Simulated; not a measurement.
# Charge state −1 of F_i (void) in ZnO (P6_3mc), part 2 of 2

One charge state (−1) of a interstitial in ZnO (P6_3mc), run in a cell of 72 host atoms with 1 F put in.

Plane-wave PAW DFT, r2SCAN; relaxation and single points of a defect supercell at fixed charge in a uniform background.

So far: Starting point; Relaxation, r2SCAN.

### Step 3. Single point on the relaxed structure

Level of this step: plane-wave PAW DFT, r2SCAN; single point of a charged defect supercell on the structure relaxed with r2SCAN; PAW set soft_1.

The relaxed structure is kept and the sampling changed to a 2×2×2 shifted mesh. This run also reports how far each state near the gap is spread.

The sampling is now a 2×2×2 shifted mesh.

File qm1.point/input.yaml:

```yaml
crystal:
  checkpoint: "../qm1.relax.run"
  host: checkpoint
total_charge: -1
basis:
  ecutwfc: 500
  xc_grid: 2
hamiltonian:
  xc: r2scan
  pseudopotentials: { kind: paw, paw: { folder: soft_1 } }
kpoints:
  mp_grid: { grid: [2, 2, 2], shift: [0.5, 0.5, 0.5] }
scf:
  occupations: { method: fermi_dirac, width: 0.01 }
  max_iter: 60
output:
  forces: true
  eigenvalues: true
  charged_corrections:
    epsilon: [5.3, 5.3, 5.34]
    static_epsilon: [10.07, 10.07, 10.93]
    defect_position: [0.666667, 0.666667, 0.095078]
  eigenstates: { localisation: true }
  populations: true
  band_densities: [{ bands: [v1, v1] }, { bands: [c1, c1] }]
  write_density: true
  write_potential: true
  volumetric_format: npy
  elf: true
checkpoint:
  read: "../qm1.relax.run"
  write: "../qm1.point.run"
  compress: false
  write_wavefunctions: false
  write_every: 100000
```

On the command line:

```
$ dft run input.yaml --threads 4 --pin off --max-ram 15073MiB --backend cpu --events-out ev --progress --plain --runs-dir out
```

Numbers of over 12 decimals in the logs are rounded to 6 here.

The program printed:

```text
[...]
crystal.checkpoint: the structure is that of <dir>, a `relax` run, at its step 5: its result, under r2scan at a charge of -1 e; 73 atoms read, 0 with a starting moment; crystal.structure_sha256 for this input is
[...]
Crystal: 73 atoms, lattice volume = 850.248 Å³
Basis set: ecut = 500 eV, 21561 PW (Γ), exchange–correlation on 144×144×160 points (8 copies of the dense FFT grid, shifted against one another)
Bands: 401, of which v1, the nominal top of the filled ones, is band 328 counted from 1 (327 counted from 0)
Symmetry: 1 space group operations
[...]
k-points: 4 of 8 (time reversal used)
[...]
Stability of the state it starts from, as read at its close in the unpolarized treatment: not read negative (Ritz values of 1 − χ₀K, real part plus size of imaginary part, from 1.1 to 1.2, by its mixing steps under no symmetry)
[...]
SCF iter   7: F=-141017.387490 eV  HF=-141017.387490 eV  |F-HF|=3.66e-8  |Δ(HF+E_count)|=   1.30e-8  Δρ=3.23e-6  dr2=6.58e-8  dr2_τ=4.33e-9  ethr=1.52e-11  ⟨swp⟩=6.0  Hψ=10800  notcnv=0
SCF 1 converged in 7 iterations: F = -141017.387490 eV  dr2 = 6.58e-8
[...]
SCF converged after 7 iterations
Free energy (F): -141017.387490 eV
[...]
Internal energy: -141017.387490 eV  (E = F + TS)
E sigma→0 (E₀):  -141017.387490 eV
Fermi energy:    8.018497 eV
[...]
--- Forces (eV/Å), atoms counted from 1 ---
  atom   1  Zn    -0.00687260     0.00471216     0.01261390
  atom   2  Zn     0.00609449    -0.00789563     0.00809428
  [... 30 atoms left out ...]
  atom  33  Zn    -0.00112185     0.00840417     0.01692843
  atom  34  Zn     0.00771846    -0.00720235     0.00685019
  [... 1 atom left out ...]
  atom  36  O     -0.00154126     0.01097556    -0.01057688
  [... 4 atoms left out ...]
  atom  41  Zn    -0.00169406     0.00580259     0.00611055
  [... 16 atoms left out ...]
  atom  58  Zn     0.00566202    -0.00560529     0.01699092
  [... 1 atom left out ...]
  atom  60  O      0.01069650    -0.00856675    -0.00692975
  [... 4 atoms left out ...]
  atom  65  Zn    -0.00476744     0.00394011     0.01441252
  atom  66  Zn     0.00785087    -0.00649085     0.01101858
  [... 1 atom left out ...]
  atom  68  O     -0.00824269    -0.00674480    -0.01163037
  [... 4 atoms left out ...]
  atom  73  F      0.00446769    -0.00024460    -0.00009505
  max |Σ_I F_I| component: 1.93e-3 eV/Å
[...]
F Makov-Payne    = n/a  (the rows are of the electrons' constant alone; dft place-levels tells what screens the charge)
[...]
--- Band table (eV) ---
[...]
[... further k-points left out ...]
--- Löwdin populations: 73 sites ---
  site symbol       q [e]
     0     Zn     10.5200
     1     Zn     10.5198
  [... 30 atoms left out ...]
    32     Zn     10.5234
    33     Zn     10.5150
  [... 1 atom left out ...]
    35      O      7.3125
  [... 4 atoms left out ...]
    40     Zn     10.5237
  [... 16 atoms left out ...]
    57     Zn     10.5151
  [... 1 atom left out ...]
    59      O      7.3124
  [... 4 atoms left out ...]
    64     Zn     10.5234
    65     Zn     10.5150
  [... 1 atom left out ...]
    67      O      7.3125
  [... 4 atoms left out ...]
    72      F      7.7463
  spilling = 0.009164 (of n_electrons = 656.000000)
--- Band densities, each state counted as filled ---
  window                                       electrons  max residual (eV)  cut levels
  bands: [v1, v1]                               2.000000             1.7e-9           0
  bands: [c1, c1]                               2.000000             2.7e-5           0
```

The job ended after 3.1 min (4 threads of Arm Neoverse V2, shared host; peak memory 7.5 GiB).

The column dr2 measures how far the density is from self-consistency, as an energy; F and HF (Harris–Foulkes) agree once it is small.

Under r2SCAN at a 2×2×2 shifted mesh the largest force component on this structure is 0.02 eV/Å.

States next to the filling edge at the first k-point, on the run's own zero (eigenstates.tsv). The participation number counts the atoms that a state is spread over, of 73; bands count from 0.

| spin | band | energy (eV) | occupation | participation | largest share on | share |
| --- | --- | --- | --- | --- | --- | --- |
| both | 322 | 6.601 | 2.00 | 51.7 | O68 | 0.05 |
| both | 323 | 6.640 | 2.00 | 45.5 | O47 | 0.05 |
| both | 324 | 6.668 | 2.00 | 44.4 | O71 | 0.06 |
| both | 325 | 6.748 | 2.00 | 31.2 | F73 | 0.08 |
| both | 326 | 6.763 | 2.00 | 54.1 | O39 | 0.04 |
| both | 327 | 6.845 | 2.00 | 52.7 | O60 | 0.05 |
| both | 328 | 9.676 | 0.00 | 71.2 | O3 | 0.02 |
| both | 329 | 10.525 | 0.00 | 58.9 | O27 | 0.02 |
| both | 330 | 10.603 | 0.00 | 59.3 | Zn38 | 0.03 |
| both | 331 | 10.844 | 0.00 | 69.4 | O3 | 0.02 |
| both | 332 | 11.440 | 0.00 | 56.5 | O23 | 0.03 |

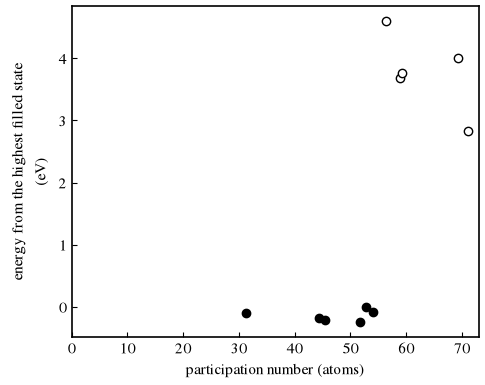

States next to the filling edge at the first k-point: energy against spread. Filled marks are occupied, open marks empty.

Under r2SCAN at the first k-point of a 2×2×2 shifted mesh, the highest filled state is spread over 53 of 73 atoms, and the lowest empty one, 2.83 eV above it, is spread over 71 of 73 atoms.

Valence electrons by atom (Löwdin), nearest atoms first, with the excess over far atoms of the same element, which can also hold differences between inequivalent host sites (the log counts sites from 0):

```csv
atom,distance from the centre (Å),electrons,excess
F73,0.16,7.746,-
Zn58,2.08,10.515,-0.005
Zn34,2.09,10.515,-0.005
Zn66,2.09,10.515,-0.005
O60,2.29,7.312,-0.010
O68,2.29,7.312,-0.010
O36,2.29,7.313,-0.010
Zn65,2.40,10.523,0.003
```

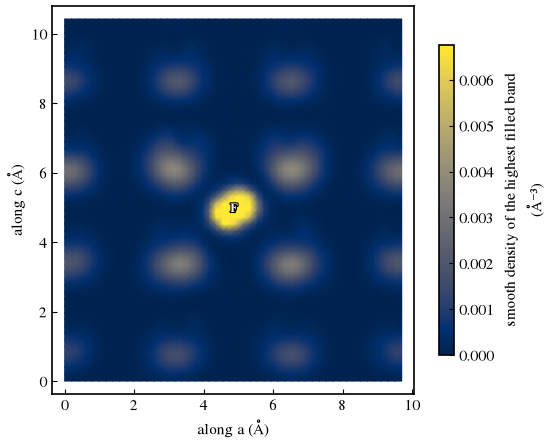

Smooth density of the highest filled band in the ac plane at fractional y = 0.667, through the centre, with atoms of F within 0.45 Å of it.

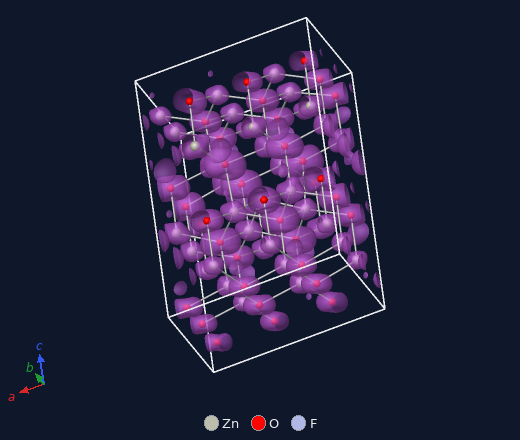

Surface of smooth density of the highest filled band = 0.0076 Å⁻³, which holds about 70 % of the integral of its size. Bonds to atoms that aren't drawn are left out. F lies hidden behind other atoms in this view.

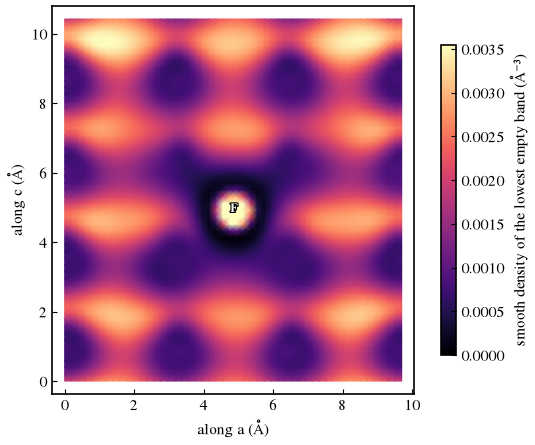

Smooth density of the lowest empty band in the ac plane at fractional y = 0.667, through the centre, with atoms of F within 0.45 Å of it.

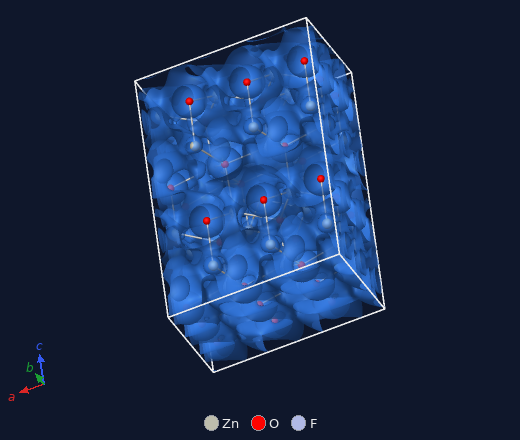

Surface of smooth density of the lowest empty band = 0.002 Å⁻³, which holds about 70 % of the integral of its size. Bonds to atoms that aren't drawn are left out. F lies hidden behind other atoms in this view.

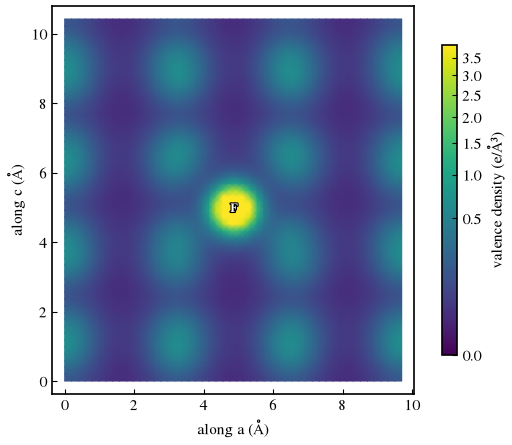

Valence density in the ac plane at fractional y = 0.667, through the centre, with atoms of F within 0.45 Å of it. It is the smooth field of the valence electrons, not physical close to the nuclei. The colour scale is stretched toward low values.

From the caveats of place-levels on the r2SCAN run of this state at a 2×2×2 shifted mesh, each cut to its opening words:

- charge −1: it parts from the run at its places by a charge that spreads by about 3.3 Å along one vector (1.5 Å or more is wide), by its potential at epsilon [5.3, 5.3, [...]
- charge −1: its displacements don't fall off away from the defect: farther atoms stand 0.038 Å off the host's places

### Step 4. Outcome

| Item | Value |
| --- | --- |
| charge | −1 |
| total moment | none, the run has no spin polarisation |
| energy gained in the first finished relaxation of this state as set up | 2.49 eV, from the start as set up |
| largest displacement from the places given at the start | 0.18 Å |
| neighbours of F73 | Zn 2.02, Zn 2.02, Zn 2.02, O 2.37, O 2.37, O 2.37 Å |
| highest filled state at the first k-point | spread over 53 of 73 atoms |
| lowest empty state at the first k-point | 2.83 eV above it, spread over 71 of 73 atoms |

At charge −1 the cell relaxes by 2.49 eV from its start (a figure that depends in part on that start) in its first finished relaxation; after the last one (r2SCAN) atoms stand up to 0.18 Å from the places given at the start; at the first k-point the highest filled state is spread over 53 of 73 atoms and the lowest empty one lies 2.83 eV above it. place-levels (r2SCAN) holds charge −1 at 0 μB, and puts (0/−1) at 0.10 eV above the valence top, with a gap of 1.23 eV. The energy fell by 2.492 eV from the randomly displaced start; against the sites as typed, O68 ends farthest off, by 0.18 Å, once the mean shift is taken out. Against a neutral run at the same places, place-levels reads the difference in charge as wide (3.34 Å where it is widest against the cell, wide from 1.46 Å); the carrier so read can be that of either run. What this leaves open: r2SCAN makes the gap too small and tends to spread out bound carriers.

[Logs are printed without paths, hosts, clocks, repeated set-up lines and the standing remarks that a program may print on its own settings, such as how far it seeks lower states.]

[Hosts, paths, dates, database ids (printed as entryN), source tags and the programs' standing remarks are cut or masked in the printed files.]

[A defect's name tells the site on which it was built; relaxed atoms can leave that site.]

[For some hosts the program warned that the k-mesh of the response run may be too coarse for force constants and the static dielectric constant; such warnings are not shown here.]
